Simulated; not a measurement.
# Co3W: normal modes and further scans

Aim: for Co3W, compute the harmonic modes and freeze in mode 4 at growing amplitude.

Computed with an electronic-structure code (DFT PBEsol, scalar-relativistic, plane waves, PAW, unless a step's input says otherwise).

1 further run of the same task is left out (set aside as unsound or not needed). Runs told in other sessions of the task aren't counted.

**1. The system as given**

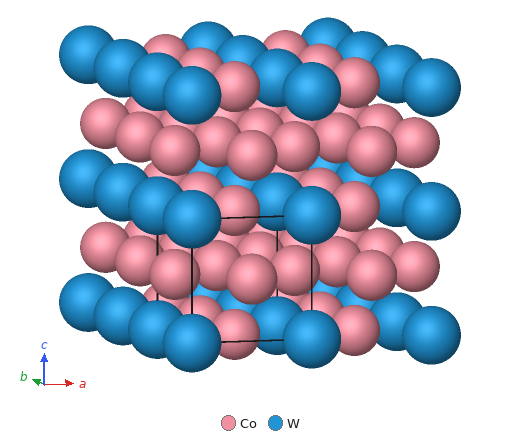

Start, viewed slightly off an axis; cobalt pink, tungsten blue. 2×3×2 cells are drawn. Atoms on the faces are drawn again on the opposite ones.

Structure file:

```
Co W
1.0
     3.55056    0.00000    0.00000
     0.00000    3.55056    0.00000
     0.00000    0.00000    3.55056
Co W
3 1
Direct
  0.50000 0.50000 0.00000
  0.50000 0.00000 0.50000
  0.00000 0.50000 0.50000
  0.00000 0.00000 0.00000
```

It goes back to an entry of the Materials Project, which need not be the stable form.

It is the result of an earlier relaxation at this level (volume 11.19 Å³/atom; gap on the mesh: none (metal), site moments up to 0.2 μB).

**2. The reference cell**

The reference gives a free energy of -25535.9441 eV, pressure -0.14 GPa, largest force 0.000 eV/Å and gap on the mesh none (metal). It was computed beforehand with the settings of the runs below.

**3. Zone-centre phonons by finite displacements**

input.yaml reads:

```yaml
crystal:
  lattice:
    - [3.5505645897, 0.0, 0.0]
    - [0.0, 3.5505645897, 0.0]
    - [0.0, 0.0, 3.5505645897]
  atoms:
    - { symbol: Co, position: [0.5, 0.5, 0.0], spin: -0.25 }
    - { symbol: Co, position: [0.5, 0.0, 0.5], spin: -0.25 }
    - { symbol: Co, position: [0.0, 0.5, 0.5], spin: -0.25 }
    - { symbol: W, position: [0.0, 0.0, 0.0] }
basis:
  ecutwfc: 420
kpoints:
  mp_grid: { grid: [14, 14, 14] }
hamiltonian:
  xc: pbesol
scf:
  occupations: { method: gaussian, width: 0.15 }
output:
  eigenvalues: true
  populations: true
magnetization:
  spin_polarized: true
phonons:
  method: fd
  supercell: [1, 1, 1]
  amplitude: 0.02
  eigenvectors: true
  dielectric: false
```

Command:

```sh
> dft run input.yaml --threads 2 --pin off --max-ram 5120MiB --backend cpu --events-out ev --progress --plain --runs-dir out
```

The program printed, cut to the lines that bear on the results:

```text
Warning: RAYON_NUM_THREADS=2 ignored (pool sized by the plan → 2); use --threads N
[...]
Pseudopotentials: kind: paw
Pseudopotential: Co, paw, valence charge 17, recommended cutoff 420 eV (normal), Co.paw
Pseudopotential: W, paw, valence charge 14, recommended cutoff 420 eV (normal), W.paw
Functional definition: PBEsol
[...]
Crystal: 4 atoms, lattice volume = 44.760 Å³
Basis set: ecut = 420 eV, 895 PW (Γ), exchange–correlation on 48×48×48 points (8 copies of the dense FFT grid, shifted against one another)
Bands: 40, of which v1, the nominal top of the filled ones, is band 33 counted from 1 (32 counted from 0)
Symmetry: 48 space group operations
Space group: Pm-3m (ITA 221), of the structure as read, at distance tolerance 3.6e-5 Å
Magnetic group: BNS 221.92 (UNI 1594), of the structure as read, at distance tolerance 3.6e-5 Å
k-points: 120 of 2744
[...]
Starting moments: Σ|m| = 0.75 μB on 3 of 4 sites
[...]
Stability of the state it starts from, as read at its close in the collinear treatment: not read negative (Ritz values of 1 − χ₀K, real part plus size of imaginary part, from 0.12 to 0.17, by its mixing steps under the symmetry group of the SCF that read it); its run was given moments
Starting moments: Σ|m| = 0.75 μB on 3 of 4 sites; this step starts from the density that it was given
[...]
Per-site moments (μB) at R_I (Å): [(-0.12593521347962447, 1.035634173097302), (-0.12593521347962439, 1.035634173097302), (-0.12593521347962386, 1.035634173097302), (0.03637175335357402, 1.035634173097302)]
Free energy (F): -25535.944090 eV
[...]
E sigma→0 (E₀):  -25535.923677 eV
Entropy (-TS):   -0.040826 eV (-10.207 meV/atom)
Fermi energy:    21.718786 eV
[...]
--- Forces (eV/Å), atoms counted from 1 ---
  atom   1  Co    -0.00000000    -0.00000000     0.00000000
  atom   2  Co    -0.00000000    -0.00000000     0.00000000
  atom   3  Co     0.00000000     0.00000000     0.00000000
  atom   4  W     -0.00000000     0.00000000    -0.00000000
[...]
--- Band table (eV; the first three rows and the last of 240) ---
[...]
--- Phonons: 2 displaced members + reference (amplitude 0.02 Å, Σ member SCF iterations 34) ---
  symmetry images taken by strict's conditions (phonons.symmetry_images: auto; settled by no image being taken that strict refuses)
  ASR residual: 5.491e-3 → 0.000e0 eV/Å²; symmetrization residual: 3.122e-3 eV/Å²
  largest component of a force at the reference: 1.6e-28 eV/Å
  ASR residual per site (eV/Å²): 2.84e-3 2.84e-3 2.84e-3 5.49e-3
  Γ frequencies (cm⁻¹): 0.00 0.00 0.00 159.26 159.26 159.26 227.32 227.32 227.32 265.91 265.91 265.91
  density of states and harmonic sums: on the 17×17×17 q-mesh, interpolated from the force constants of a 1×1×1 supercell (no non-analytic term)
  largest difference from the sums on the solved wave vectors: F 5.08e-1 eV, S 7.67e-4 and C_V 2.58e-4 eV/K
[...]
--- Löwdin populations: 4 sites ---
  site symbol       q [e]    m [muB]
     0     Co     16.7632    -0.1265
     1     Co     16.7632    -0.1265
     2     Co     16.7632    -0.1265
     3      W     13.9500     0.0580
  spilling = 0.011696 (of n_electrons = 65.000000)
```

Wall time 4.8 min (2 threads of Arm Neoverse V2, shared host); peak memory 2 GiB.

Wavenumbers in cm⁻¹, from the file of eigenvectors (i: imaginary; no LO–TO term): 1: 0, 2: 0, 3: 0, 4: 159, 5: 159, 6: 159, 7: 227, 8: 227, 9: 227, 10: 266, 11: 266, 12: 266. Three modes near zero are the rigid translations.

**4. Setting up a frozen normal mode**

Mode 4 of the phonon run on this cell, counted from the lowest, is frozen in: each atom moves by x times its row below, so x is the largest displacement.

```
atom     ux     uy      uz
 Co1  0.000  0.000   1.000
 Co2  0.000  0.000   0.577
 Co3  0.000  0.000   0.577
  W4  0.000  0.000  -0.691
```

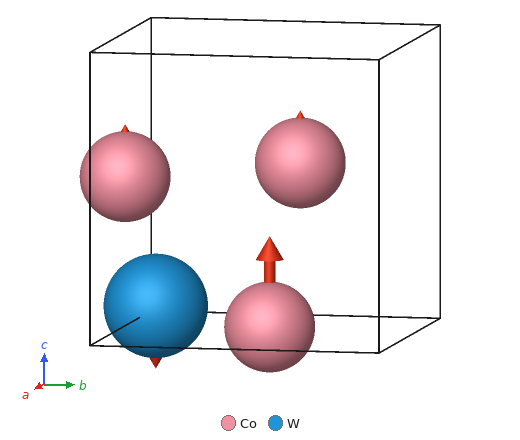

The mode's pattern as arrows, enlarged. Each atom of the cell is drawn once.

**5. Point x = -0.300 Å**

input.yaml reads:

```yaml
crystal:
  lattice:
    - [3.5505645897, 0.0, 0.0]
    - [0.0, 3.5505645897, 0.0]
    - [0.0, 0.0, 3.5505645897]
  atoms:
    - { symbol: Co, position: [0.5, 0.5, -0.0844936044], spin: -0.25 }
    - { symbol: Co, position: [0.5, 0.0, 0.4512206651], spin: -0.25 }
    - { symbol: Co, position: [0.0, 0.5, 0.4512206651], spin: -0.25 }
    - { symbol: W, position: [0.0, 0.0, 0.0583601066] }
basis:
  ecutwfc: 420
kpoints:
  mp_grid: { grid: [14, 14, 14] }
hamiltonian:
  xc: pbesol
scf:
  occupations: { method: gaussian, width: 0.15 }
output:
  forces: true
  stress: true
  eigenvalues: true
  populations: true
magnetization:
  spin_polarized: true
```

Command:

```sh
> dft run input.yaml --threads 2 --pin off --max-ram 5120MiB --backend cpu --events-out ev --progress --plain --runs-dir out
```

The program printed, cut to the lines that bear on the results:

```text
Warning: RAYON_NUM_THREADS=2 ignored (pool sized by the plan → 2); use --threads N
[...]
[... 4 set-up lines as earlier in the session ...]
[...]
Crystal: 4 atoms, lattice volume = 44.760 Å³
Basis set: ecut = 420 eV, 895 PW (Γ), exchange–correlation on 48×48×48 points (8 copies of the dense FFT grid, shifted against one another)
Bands: 40, of which v1, the nominal top of the filled ones, is band 33 counted from 1 (32 counted from 0)
Symmetry: 8 space group operations
Space group: P4mm (ITA 99), of the structure as read, at distance tolerance 3.6e-5 Å
Magnetic group: BNS 99.163 (UNI 823), of the structure as read, at distance tolerance 3.6e-5 Å
k-points: 288 of 2744 (time reversal used)
[...]
Free energy (F): -25534.992276 eV
[...]
E sigma→0 (E₀):  -25534.970210 eV
Entropy (-TS):   -0.044132 eV (-11.033 meV/atom)
Fermi energy:    21.676439 eV
[...]
--- Forces (eV/Å), atoms counted from 1 ---
  atom   1  Co     0.00000000     0.00000000     1.95062653
  atom   2  Co     0.00000000     0.00000000     1.56365969
  atom   3  Co     0.00000000     0.00000000     1.56365969
  atom   4  W     -0.00000000     0.00000000    -5.07794684
[...]
--- Stress (GPa, compression-positive) ---
       11.985035       0.000000       0.000000
        0.000000      11.985035       0.000000
        0.000000       0.000000      15.095973
  P = ⅓ Tr σ = 13.0220 GPa (130.220 kbar)
--- Band table (eV; the first three rows and the last of 576) ---
[...]
--- Löwdin populations: 4 sites ---
  site symbol       q [e]    m [muB]
     0     Co     16.7840    -0.0531
     1     Co     16.7767    -0.0384
     2     Co     16.7767    -0.0384
     3      W     13.9494     0.0191
  spilling = 0.010973 (of n_electrons = 65.000000)
```

Wall time 1.7 min (2 threads of Arm Neoverse V2, shared host); peak memory 0.96 GiB.

Per atom:

| atom | moment in the atom's sphere (μB) | Löwdin electrons |
| --- | --- | --- |
| Co1 | -0.05 | 16.78 |
| Co2 | -0.04 | 16.78 |
| Co3 | -0.04 | 16.78 |
| W4 | 0.01 | 13.95 |

The Löwdin counts miss 0.71 of the 65 electrons, which the atomic orbitals do not span, so they are no charges.

**6. x = 0.225 Å**

input.yaml reads:

```yaml
crystal:
  lattice:
    - [3.5505645897, 0.0, 0.0]
    - [0.0, 3.5505645897, 0.0]
    - [0.0, 0.0, 3.5505645897]
  atoms:
    - { symbol: Co, position: [0.5, 0.5, 0.0633702033], spin: -0.25 }
    - { symbol: Co, position: [0.5, 0.0, 0.5365845012], spin: -0.25 }
    - { symbol: Co, position: [0.0, 0.5, 0.5365845012], spin: -0.25 }
    - { symbol: W, position: [0.0, 0.0, -0.0437700799] }
basis:
  ecutwfc: 420
kpoints:
  mp_grid: { grid: [14, 14, 14] }
hamiltonian:
  xc: pbesol
scf:
  occupations: { method: gaussian, width: 0.15 }
output:
  forces: true
  stress: true
  eigenvalues: true
  populations: true
  write_density: true
  write_potential: true
  elf: true
  volumetric_format: npy
magnetization:
  spin_polarized: true
```

Command:

```sh
> dft run input.yaml --threads 2 --pin off --max-ram 5120MiB --backend cpu --events-out ev --progress --plain --runs-dir out
```

The program printed, cut to the lines that bear on the results:

```text
[...]
SCF converged after 17 iterations
Magnetization: -0.2695 μB (32.3652 up, 32.6348 down)
Absolute magnetization: 0.4037 μB (∫|ρ↑−ρ↓|, with the PAW one-centre terms)
Spin contamination: 0.0034 ħ² per cell (⟨S²⟩ above its minimum at these occupations)
Per-site moments (μB) at R_I (Å): [(-0.12567730537278, 1.0082756579194685), (-0.10445294743055532, 0.9560449199471537), (-0.10445294743055526, 0.9560449199471537), (0.02795241021205089, 0.9560449199471537)]
Free energy (F): -25535.445941 eV
[...]
E sigma→0 (E₀):  -25535.425037 eV
Entropy (-TS):   -0.041808 eV (-10.452 meV/atom)
Fermi energy:    21.692114 eV
[...]
--- Forces (eV/Å), atoms counted from 1 ---
  atom   1  Co    -0.00000000     0.00000000    -1.41983468
  atom   2  Co    -0.00000000     0.00000000    -0.98471408
  atom   3  Co    -0.00000000     0.00000000    -0.98471408
  atom   4  W      0.00000000     0.00000000     3.38928221
[...]
--- Stress (GPa, compression-positive) ---
        6.208059       0.000000       0.000000
        0.000000       6.208059       0.000000
        0.000000       0.000000       9.082451
  P = ⅓ Tr σ = 7.1662 GPa (71.662 kbar)
--- Band table (eV; the first three rows and the last of 576) ---
[...]
--- Löwdin populations: 4 sites ---
  site symbol       q [e]    m [muB]
     0     Co     16.7755    -0.1263
     1     Co     16.7706    -0.1043
     2     Co     16.7706    -0.1043
     3      W     13.9504     0.0512
  spilling = 0.011275 (of n_electrons = 65.000000)
```

Wall time 93 s (2 threads of Arm Neoverse V2, shared host); peak memory 0.96 GiB.

By site:

| atom | moment in the atom's sphere (μB) | Löwdin electrons |
| --- | --- | --- |
| Co1 | -0.13 | 16.78 |
| Co2 | -0.10 | 16.77 |
| Co3 | -0.10 | 16.77 |
| W4 | 0.03 | 13.95 |

The Löwdin counts miss 0.73 of the 65 electrons, which the atomic orbitals do not span, so they are no charges.

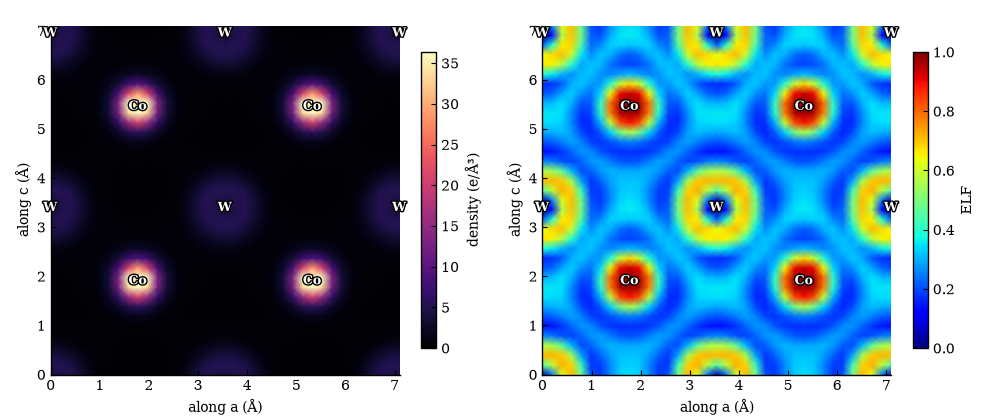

Density (left) and ELF (right) in a lattice plane of the grid's cell (edges 3.55 and 3.55 Å, at 0.000 of the third edge), which holds Co and W. Only atoms in the plane are labelled; the density scale stops at 36.36 e/Å³. Both are smooth fields of the valence electrons: close to the nuclei they are not physical.

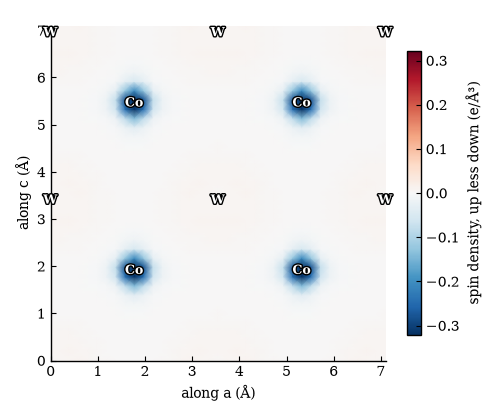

Spin density in a lattice plane of the grid's cell (edges 3.55 and 3.55 Å, at 0.000 of the third edge), which holds Co and W.

**7. Point x = -0.150 Å**

input.yaml reads:

```yaml
crystal:
  lattice:
    - [3.5505645897, 0.0, 0.0]
    - [0.0, 3.5505645897, 0.0]
    - [0.0, 0.0, 3.5505645897]
  atoms:
    - { symbol: Co, position: [0.5, 0.5, -0.0422468022], spin: -0.25 }
    - { symbol: Co, position: [0.5, 0.0, 0.4756103325], spin: -0.25 }
    - { symbol: Co, position: [0.0, 0.5, 0.4756103325], spin: -0.25 }
    - { symbol: W, position: [0.0, 0.0, 0.0291800533] }
basis:
  ecutwfc: 420
kpoints:
  mp_grid: { grid: [14, 14, 14] }
hamiltonian:
  xc: pbesol
scf:
  occupations: { method: gaussian, width: 0.15 }
output:
  forces: true
  stress: true
  eigenvalues: true
  populations: true
magnetization:
  spin_polarized: true
```

Command:

```sh
> dft run input.yaml --threads 2 --pin off --max-ram 5120MiB --backend cpu --events-out ev --progress --plain --runs-dir out
```

The program printed, cut to the lines that bear on the results:

```text
Warning: RAYON_NUM_THREADS=2 ignored (pool sized by the plan → 2); use --threads N
[...]
[... 4 set-up lines as earlier in the session ...]
[...]
Crystal: 4 atoms, lattice volume = 44.760 Å³
Basis set: ecut = 420 eV, 895 PW (Γ), exchange–correlation on 48×48×48 points (8 copies of the dense FFT grid, shifted against one another)
Bands: 40, of which v1, the nominal top of the filled ones, is band 33 counted from 1 (32 counted from 0)
[... 2 set-up lines as earlier in the session ...]
Magnetic group: BNS 99.163 (UNI 823), of the structure as read, at distance tolerance 3.6e-5 Å
k-points: 288 of 2744 (time reversal used)
[...]
Free energy (F): -25535.736768 eV
[...]
E sigma→0 (E₀):  -25535.716401 eV
Entropy (-TS):   -0.040735 eV (-10.184 meV/atom)
Fermi energy:    21.706607 eV
[...]
--- Forces (eV/Å), atoms counted from 1 ---
  atom   1  Co     0.00000000     0.00000000     0.89191682
  atom   2  Co     0.00000000     0.00000000     0.55891533
  atom   3  Co     0.00000000     0.00000000     0.55891533
  atom   4  W     -0.00000000     0.00000000    -2.00981250
[...]
--- Stress (GPa, compression-positive) ---
        2.501370       0.000000       0.000000
        0.000000       2.501370       0.000000
        0.000000       0.000000       4.230515
  P = ⅓ Tr σ = 3.0778 GPa (30.778 kbar)
--- Band table (eV; the first three rows and the last of 576) ---
[...]
--- Löwdin populations: 4 sites ---
  site symbol       q [e]    m [muB]
     0     Co     16.7688    -0.1416
     1     Co     16.7665    -0.1285
     2     Co     16.7665    -0.1285
     3      W     13.9503     0.0616
  spilling = 0.011506 (of n_electrons = 65.000000)
```

It took 85 s on 2 threads of Arm Neoverse V2, shared host; peak memory 0.96 GiB.

**8. At x = 0.075 Å**

input.yaml reads:

```yaml
crystal:
  lattice:
    - [3.5505645897, 0.0, 0.0]
    - [0.0, 3.5505645897, 0.0]
    - [0.0, 0.0, 3.5505645897]
  atoms:
    - { symbol: Co, position: [0.5, 0.5, 0.0211234011], spin: -0.25 }
    - { symbol: Co, position: [0.5, 0.0, 0.5121948337], spin: -0.25 }
    - { symbol: Co, position: [0.0, 0.5, 0.5121948337], spin: -0.25 }
    - { symbol: W, position: [0.0, 0.0, -0.0145900266] }
basis:
  ecutwfc: 420
kpoints:
  mp_grid: { grid: [14, 14, 14] }
hamiltonian:
  xc: pbesol
scf:
  occupations: { method: gaussian, width: 0.15 }
output:
  forces: true
  stress: true
  eigenvalues: true
  populations: true
magnetization:
  spin_polarized: true
```

Command:

```sh
> dft run input.yaml --threads 2 --pin off --max-ram 5120MiB --backend cpu --events-out ev --progress --plain --runs-dir out
```

The program printed, cut to the lines that bear on the results:

```text
Warning: RAYON_NUM_THREADS=2 ignored (pool sized by the plan → 2); use --threads N
[...]
[... 4 set-up lines as earlier in the session ...]
[...]
Crystal: 4 atoms, lattice volume = 44.760 Å³
Basis set: ecut = 420 eV, 895 PW (Γ), exchange–correlation on 48×48×48 points (8 copies of the dense FFT grid, shifted against one another)
Bands: 40, of which v1, the nominal top of the filled ones, is band 33 counted from 1 (32 counted from 0)
[... 2 set-up lines as earlier in the session ...]
Magnetic group: BNS 99.163 (UNI 823), of the structure as read, at distance tolerance 3.6e-5 Å
k-points: 288 of 2744 (time reversal used)
[...]
Free energy (F): -25535.894603 eV
[...]
E sigma→0 (E₀):  -25535.874253 eV
Entropy (-TS):   -0.040701 eV (-10.175 meV/atom)
Fermi energy:    21.716237 eV
[...]
--- Forces (eV/Å), atoms counted from 1 ---
  atom   1  Co    -0.00000000     0.00000000    -0.42089908
  atom   2  Co    -0.00000000     0.00000000    -0.24816517
  atom   3  Co    -0.00000000     0.00000000    -0.24816517
  atom   4  W      0.00000000     0.00000000     0.91722843
[...]
--- Stress (GPa, compression-positive) ---
        0.494022       0.000000       0.000000
        0.000000       0.494022       0.000000
        0.000000       0.000000       0.996223
  P = ⅓ Tr σ = 0.6614 GPa (6.614 kbar)
--- Band table (eV; the first three rows and the last of 576) ---
[...]
--- Löwdin populations: 4 sites ---
  site symbol       q [e]    m [muB]
     0     Co     16.7647    -0.1333
     1     Co     16.7641    -0.1297
     2     Co     16.7641    -0.1297
     3      W     13.9500     0.0604
  spilling = 0.011648 (of n_electrons = 65.000000)
```

Wall time 87 s (2 threads of Arm Neoverse V2, shared host); peak memory 0.96 GiB.

**9. All points together**

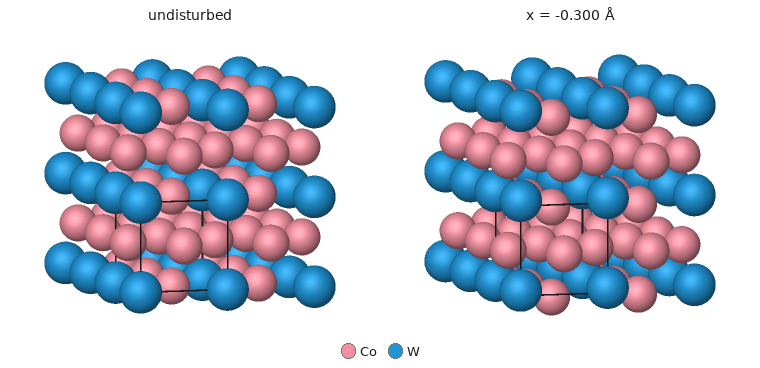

The undisturbed cell and the costliest point of the scan, at one scale, with neighbouring cells.

All points in order; energies are free energies above the reference cell:

| x (Å) | ΔE (meV/cell) | force along the mode (eV/Å) | pressure (GPa) | moment (μB/cell) |
| --- | --- | --- | --- | --- |
| -0.300 | 951.8 | 7.263 | 13.0 | -0.11 |
| -0.150 | 207.3 | 2.925 | 3.1 | -0.32 |
| 0.000 | 0.0 | 0.000 | -0.1 | -0.31 |
| 0.075 | 49.5 | -1.341 | 0.7 | -0.32 |
| 0.225 | 498.1 | -4.898 | 7.2 | -0.27 |

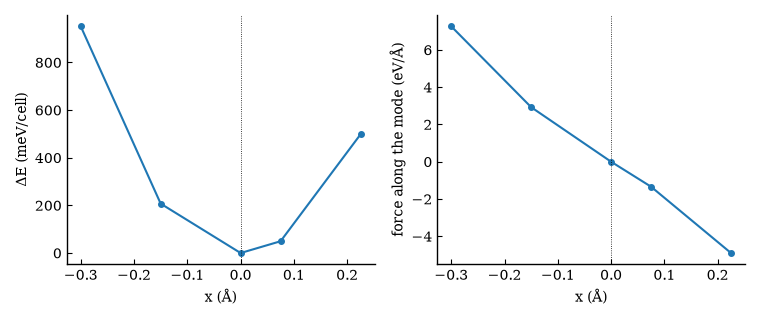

ΔE and force along the mode along the scan.

**10. Outcome**

| quantity | value |
| --- | --- |
| modes | 12 from 0 to 266 cm⁻¹ |
| harmonic wavenumber of the mode (frozen normal mode) | 159 cm⁻¹ |
| the same from the force at an amplitude of 0.075 Å (frozen normal mode) | 162 cm⁻¹ |

Normal modes: the cell is stable against its own zone-centre modes, which says nothing of other wave vectors. Frozen normal mode: the force at the smallest amplitude gives 162 cm⁻¹ against 159 cm⁻¹ from the phonon run, so the curve is close to a parabola there. The undisturbed cell stays the lowest of the sampled points. The runs treat W without spin-orbit coupling.
